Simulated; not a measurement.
# Structure of NbPO₅

NbPO₅, tetragonal, space group P4/nmm (No. 129), a = 6.448 Å and c = 4.075 Å. Cell and atoms were relaxed with PBEsol.

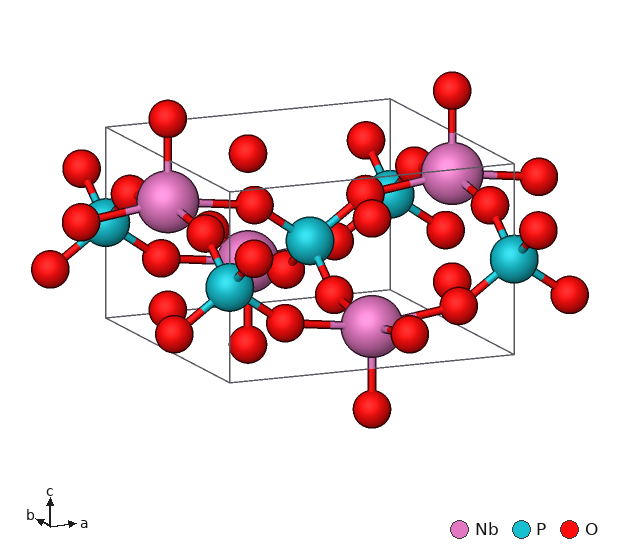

Thin lines mark the conventional cell. Atoms beyond the cell are drawn where they complete the neighbours of those inside.

Around each Nb lie five O, at the corners of a distorted square pyramid, one at 1.77 Å and four at 1.98 Å. Each P has four O neighbours, 1.54 Å away, at the corners of a regular tetrahedron. No two NbO₅ square pyramids have an atom in common. No two PO₄ tetrahedra have an atom in common. The bonds drawn link the atoms into layers; none run from one layer to the next.

With 2 formula units in a cell of 169.4 Å³ the density is 4.00 g/cm³. The structure is taken as given: this run doesn't tell whether it is the form that the compound takes at room conditions.

Measured cost: 79 s on 4 threads of Arm Neoverse V1, shared host (cell relaxation, PBEsol, NbPO5, 14 atoms, k-mesh 5×5×7, cutoff 420 eV).
